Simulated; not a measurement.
Run report: Ti, single-point calculation

- system: Ti (10 atoms in the cell)
- method: DFT PBE, scalar-relativistic, plane waves, PAW, no spin polarisation

The structure derives from an entry of the Crystallography Open Database. It belongs to a series of runs on one base structure; here: band edges of the strained film's bulk. Figures and captions count atoms from 1; the log counts them from 0 in places.

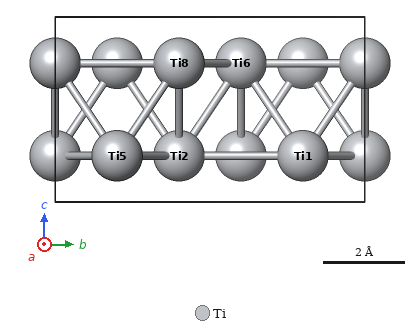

*The structure as given in the input (ball-and-stick view of the cell of the calculation, along the a axis; atoms are numbered from 1 in the order of the input). An atom can appear more than once, as a periodic image.*

Near neighbours in the periodic cell (some may lie outside the picture): Ti has 12 Ti at 2.86 to 3.06 Å.

## Results in brief

| quantity | value |
| --- | --- |
| outcome | converged |
| space group (tolerance 0.01 Å) | Cmcm (63) |
| electrons treated | 120 |
| free energy | −24996.5788 eV |
| Fermi energy | 12.990 eV |
| gap on the k-point mesh | none (metallic) |
| pressure | −2.43 GPa |
| largest force (length of the vector) | 0.001 eV/Å |
| hardware | 8 threads of Intel Xeon @ 2.50GHz (Skylake/Cascade Lake), 32 GiB of memory available, shared host |
| wall time | 13 s (CPU time 1.7 min) |
| peak memory | 1.4 GiB |

## Input file
```yaml
crystal:
  lattice:
    - [5.0976115221, 0.0, 0.0]
    - [-2.5488057611, 7.6464172832, 0.0]
    - [0.0, 0.0, 4.5677715272]
  atoms:
    - { symbol: Ti, position: [0.7264521594, 0.7999502622, 0.25] }
    - { symbol: Ti, position: [0.5264521594, 0.3999502622, 0.25] }
    - { symbol: Ti, position: [0.1264521594, 0.5999502622, 0.25] }
    - { symbol: Ti, position: [0.3264521594, -4.97378e-05, 0.25] }
    - { symbol: Ti, position: [0.9264521594, 0.1999502622, 0.25] }
    - { symbol: Ti, position: [0.4735478406, 0.6000497378, 0.75] }
    - { symbol: Ti, position: [0.2735478406, 0.2000497378, 0.75] }
    - { symbol: Ti, position: [0.8735478406, 0.4000497378, 0.75] }
    - { symbol: Ti, position: [0.0735478406, 0.8000497378, 0.75] }
    - { symbol: Ti, position: [0.6735478406, 4.97378e-05, 0.75] }
basis:
  ecutwfc: 420
kpoints:
  mp_grid: { grid: [7, 5, 8] }
hamiltonian:
  xc: pbe
scf:
  occupations: { method: gaussian, width: 0.1 }
output:
  forces: true
  stress: true
  eigenvalues: true
```

Run as:
```bash
dft run input.yaml --threads 8 --pin off --max-ram 20480MiB --backend cpu --events-out ev --progress --plain --runs-dir out
```

## Output
```
Engine: dft, x86_64-unknown-linux-gnu
Pseudopotentials: kind: paw
Pseudopotential: Ti, paw, valence charge 12, recommended cutoff 420 eV (normal), Ti.paw
Functional definition: PBE
  parameter kappa = 0.804
  parameter beta = 0.06672455060314922
  exchange = pbe_x(kappa = kappa, mu = beta*pi^2/3)
  correlation = pbe_c(beta = beta)
Crystal: 10 atoms, lattice volume = 178.045 Å³
Basis set: ecut = 420 eV, 3519 PW (Γ), exchange–correlation on 72×108×64 points (8 copies of the dense FFT grid, shifted against one another)
Bands: 72, of which v1, the nominal top of the filled ones, is band 60 counted from 1 (59 counted from 0)
Symmetry: 20 space group operations
Space group: P21/m (ITA 11), of the structure as read, at distance tolerance 5.6e-5 Å
k-points: 90 of 280
Non-local potential: Ti, projectors of the file, l = 0: 3, l = 1: 2, l = 2: 3, l = 3: 1
PAW form: soft (Blöchl's): semilocal exchange-correlation on the pseudo side does not see the compensation charge
PAW one-centre angular grid: Ti, 590 points (default); XC on 64 Gauss nodes
Initial density: superposition of atomic densities (neutral atoms: chi_scale 0, normalization atom), corrected by the library's trained network
Initial wavefunctions: pseudopotential atomic-orbital guess
Functional: x = pbe(κ = 0.804, μ = 0.2195149727645171), c = pbe(β = 0.06672455060314922)
SCF iter   1: F=—  HF=-24996.586610 eV  |F-HF|=—  |Δ(HF+E_count)|=         —  Δρ=5.51e-3  dr2=2.96e-2  ethr=1.77e-3  ⟨swp⟩=6.9  Hψ=25533  notcnv=0
preconditioner: auto → Kerker (q_TF=auto, 2.555 Å⁻¹)  [metal: Δε(μ)=0.001 eV  Ē_g=2.314 eV  σ=0.100 eV  W_gap=0.01  n_scr=46 (ndim 8)  ℏωp=17.6 eV  f_vac=0.000  D(μ)=11.19/eV (n_scr^D=118)]
SCF iter   2: F=—  HF=-24996.579398 eV  |F-HF|=—  |Δ(HF+E_count)|=   7.21e-3  Δρ=2.73e-3  dr2=8.46e-3  ethr=2.46e-5  ⟨swp⟩=2.2  Hψ=9447  notcnv=0
SCF iter   3: F=—  HF=-24996.578949 eV  |F-HF|=—  |Δ(HF+E_count)|=   4.49e-4  Δρ=4.93e-4  dr2=2.75e-4  ethr=7.05e-6  ⟨swp⟩=2.4  Hψ=9835  notcnv=0
SCF iter   4: F=—  HF=-24996.578998 eV  |F-HF|=—  |Δ(HF+E_count)|=   4.97e-5  Δρ=1.28e-4  dr2=3.27e-5  ethr=2.29e-7  ⟨swp⟩=3.0  Hψ=12234  notcnv=0
SCF iter   5: F=—  HF=-24996.578824 eV  |F-HF|=—  |Δ(HF+E_count)|=   1.74e-4  Δρ=3.34e-5  dr2=1.49e-6  ethr=2.73e-8  ⟨swp⟩=2.9  Hψ=12064  notcnv=0
SCF iter   6: F=-24996.578824 eV  HF=-24996.578824 eV  |F-HF|=1.52e-8  |Δ(HF+E_count)|=   1.36e-7  Δρ=8.49e-6  dr2=6.60e-8  ethr=8.33e-11  ⟨swp⟩=7.0  Hψ=27733  notcnv=0
the search or the solves at the SCF's close seem to have found levels that the self-consistency loop had missed (the run counts 1). By its estimate they hold under 1e-12 electrons; where the run keeps them, the occupations were computed again with them
SCF 1 converged in 6 iterations: F = -24996.578824 eV  dr2 = 6.60e-8
  greatest PAW one-centre occupation: 0.999 electrons in one spin orbital (limit 2), on the Ti atom at site 9 (counted from 0), in its partial waves of l = 0
SCF converged after 6 iterations
Free energy (F): -24996.578824 eV
Harris-Foulkes:  -24996.578824 eV  (|F-HF|=1.52e-8)
Internal energy: -24996.520824 eV  (E = F + TS)
E sigma→0 (E₀):  -24996.549824 eV
Entropy (-TS):   -0.058000 eV (-5.800 meV/atom)
Fermi energy:    12.989682 eV
--- Per-component energies (eV) ---
  E_band       = -1624.877313
  E_kinetic    = 2717.361485
  E_local      = -8275.413699  (includes V_loc(G=0)·N_el)
  E_nonlocal   = 80.167408
  E_hartree    = 3388.346803
  E_xc         = -972.616923
  E_vxc        = -1216.575692  (∫ρ·V_xc dr)
  E_paw        = -10474.781272  (= ΣΔE_a)
  E_vpaw       = -1707.115945  (= ΣTr[D̂ρ^β])
  E_aug_tail   = 0.001195  (compensation charges beyond the density's cutoff)
  E_ewald      = -11459.585822
  E_smearing   = -0.058000  (= −TS)
  E_closure    = -0.000000  (closes the sum)
  Σ components = -24996.578824   (vs F -24996.578824, Δ=0.00e0)
--- Forces (eV/Å), atoms counted from 1 ---
  atom   1  Ti    -0.00054783    -0.00000651     0.00000000
  atom   2  Ti    -0.00054783    -0.00000651     0.00000000
  atom   3  Ti    -0.00054783    -0.00000651     0.00000000
  atom   4  Ti    -0.00054783    -0.00000651     0.00000000
  atom   5  Ti    -0.00054783    -0.00000651     0.00000000
  atom   6  Ti     0.00054783     0.00000651    -0.00000000
  atom   7  Ti     0.00054783     0.00000651    -0.00000000
  atom   8  Ti     0.00054783     0.00000651     0.00000000
  atom   9  Ti     0.00054783     0.00000651     0.00000000
  atom  10  Ti     0.00054783     0.00000651    -0.00000000
  max |Σ_I F_I| component: 7.63e-18 eV/Å
--- Stress (GPa, compression-positive) ---
       -2.526565       0.030874       0.000000
        0.030874      -4.695907       0.000000
        0.000000       0.000000      -0.076958
  P = ⅓ Tr σ = -2.4331 GPa (-24.331 kbar)
--- Band table (eV; the first three rows and the last of 90) ---
  k-point 0: bands = ["-43.8739", "-43.7983", "-43.7983", "-43.7566", "-43.7566", "-43.7304", "-43.7237", "-43.7237", "-43.7206", "-43.7206", "-20.4778", "-20.2700", "-20.2700", "-20.2431", "-20.2431", "-20.1531", "-20.1531", "-20.1031", "-20.1031", "-20.1022", "-20.1022", "-20.0937", "-20.0937", "-20.0866", "-20.0866", "-19.9782", "-19.9782", "-19.9509", "-19.9509", "-19.9117", "-19.9117", "-19.9043", "-19.9032", "-19.9032", "-19.8551", "-19.8523", "-19.8523", "-19.7717", "-19.7715", "-19.7578", "6.8698", "9.4874", "9.4874", "10.3925", "11.0863", "11.0863", "11.2507", "11.2507", "11.2629", "11.2629", "11.6406", "11.6406", "11.7985", "11.7985", "11.9249", "11.9249", "12.0080", "12.0080", "12.9911", "12.9911", "13.3176", "13.3176", "13.4475", "13.7413", "13.7413", "13.8990", "13.8990", "13.9562", "13.9562", "13.9792", "14.0510", "14.0643"]
  k-point 1: bands = ["-43.8685", "-43.7955", "-43.7955", "-43.7552", "-43.7552", "-43.7360", "-43.7265", "-43.7265", "-43.7219", "-43.7219", "-20.4520", "-20.2850", "-20.2850", "-20.2661", "-20.2661", "-20.1545", "-20.1545", "-20.1440", "-20.1440", "-20.1144", "-20.1144", "-20.0623", "-20.0623", "-20.0433", "-20.0433", "-19.9826", "-19.9826", "-19.9626", "-19.9626", "-19.9048", "-19.9048", "-19.8993", "-19.8691", "-19.8691", "-19.8586", "-19.8586", "-19.8514", "-19.7996", "-19.7768", "-19.7615", "7.0062", "9.5646", "9.5646", "10.3370", "10.9737", "10.9737", "11.3180", "11.3180", "11.4870", "11.4870", "11.6669", "11.6669", "11.7552", "11.7552", "11.9554", "11.9554", "11.9748", "11.9748", "12.9952", "12.9952", "13.3115", "13.3115", "13.3762", "13.7214", "13.7214", "13.7831", "13.7831", "13.7941", "13.8773", "13.9644", "13.9644", "13.9809"]
  k-point 2: bands = ["-43.8531", "-43.7874", "-43.7874", "-43.7517", "-43.7513", "-43.7513", "-43.7346", "-43.7346", "-43.7258", "-43.7258", "-20.3781", "-20.3038", "-20.3038", "-20.3038", "-20.3038", "-20.2140", "-20.2140", "-20.1597", "-20.1597", "-20.1347", "-20.1347", "-19.9983", "-19.9983", "-19.9960", "-19.9960", "-19.9740", "-19.9740", "-19.9715", "-19.9715", "-19.8850", "-19.8789", "-19.8758", "-19.8758", "-19.8755", "-19.8755", "-19.8409", "-19.8383", "-19.8383", "-19.7913", "-19.7721", "7.4033", "9.7895", "9.7895", "10.0931", "10.9225", "10.9225", "11.4083", "11.4083", "11.4445", "11.4445", "11.8934", "11.8934", "11.8986", "11.8986", "11.9078", "11.9078", "12.1186", "12.1186", "12.9531", "12.9531", "13.2458", "13.2458", "13.2889", "13.3394", "13.5227", "13.5227", "13.6286", "13.6286", "13.7232", "13.7862", "13.8288", "14.0226"]
  k-point 89: bands = ["-43.7784", "-43.7784", "-43.7585", "-43.7585", "-43.7579", "-43.7579", "-43.7539", "-43.7539", "-43.7532", "-43.7532", "-20.3393", "-20.3393", "-20.3349", "-20.3349", "-20.2671", "-20.2671", "-20.2631", "-20.2631", "-20.1822", "-20.1822", "-19.9650", "-19.9650", "-19.9632", "-19.9632", "-19.9195", "-19.9195", "-19.9189", "-19.9189", "-19.8894", "-19.8894", "-19.8805", "-19.8805", "-19.8794", "-19.8794", "-19.8791", "-19.8791", "-19.8694", "-19.8694", "-19.8683", "-19.8683", "9.7069", "9.7069", "10.4597", "10.4597", "10.4656", "10.4656", "10.5195", "10.5195", "10.5450", "10.5450", "12.3250", "12.3250", "12.3308", "12.3308", "12.4253", "12.4253", "12.4274", "12.4274", "12.6394", "12.6394", "13.1502", "13.1502", "13.1683", "13.1683", "13.5848", "13.5848", "13.8043", "13.8043", "13.8566", "13.8566", "13.9656", "13.9656"]
```
